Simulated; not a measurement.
# An interstitial H atom in LiBr: computed EPR spectrum

Density-functional theory (PBE) gave the hyperfine couplings of this centre in LiBr (spin 1/2), and a spin Hamiltonian with them the powder spectrum at 9.7 GHz, with a chosen line width of 1.38 mT. Nothing here is fitted to an experiment.

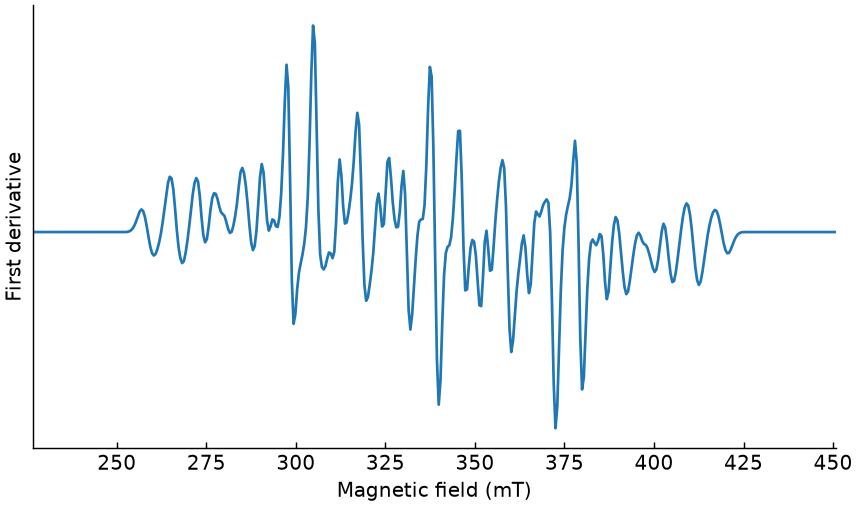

```
nucleus  number  distance (Å)  abundance (%)  A_iso (MHz)  principal values (MHz)
     ¹H       1          0.00          99.99       1162.2  1162.0, 1162.3, 1162.3
   ⁸¹Br       1          2.48          49.31        289.4     207.9, 207.9, 452.5
   ⁸¹Br       3          2.49          49.31        280.0     201.2, 201.2, 437.6
    ⁷Li       4          2.32          92.41         −1.3         −2.8, −2.8, 1.8
```

The strongest coupling in the table to an abundant isotope is that of the ¹H nucleus: 1162 MHz or 40.7 mT. By itself it splits the signal into 2 lines. Without any nuclei the signal would lie at 340.0 mT (g = 2.0386). The g shifts come from orbital moments inside spheres around the atoms. The cell has 17 atoms, which puts neighbouring centres 7.8 Å apart. That is far more crowded than in a dilute crystal. Atoms that lie as near to a neighbouring centre as to this one are left out.

Wall times in the study that this comes from, which may hold more runs than are used here (Li8HBr8, 17 atoms, k-mesh 2×2×2), on shared hosts:

| program | run | level | cutoff | hardware | wall time |
| --- | --- | --- | --- | --- | --- |
| unnamed code | relaxation of atoms | PBE, spin-polarised | 420 eV | 4 threads of Arm Neoverse V2 | 6.1 s |
| unnamed code | SCF | PBE, spin-polarised | 420 eV | 4 threads of Arm Neoverse V2 | 3.1 s |
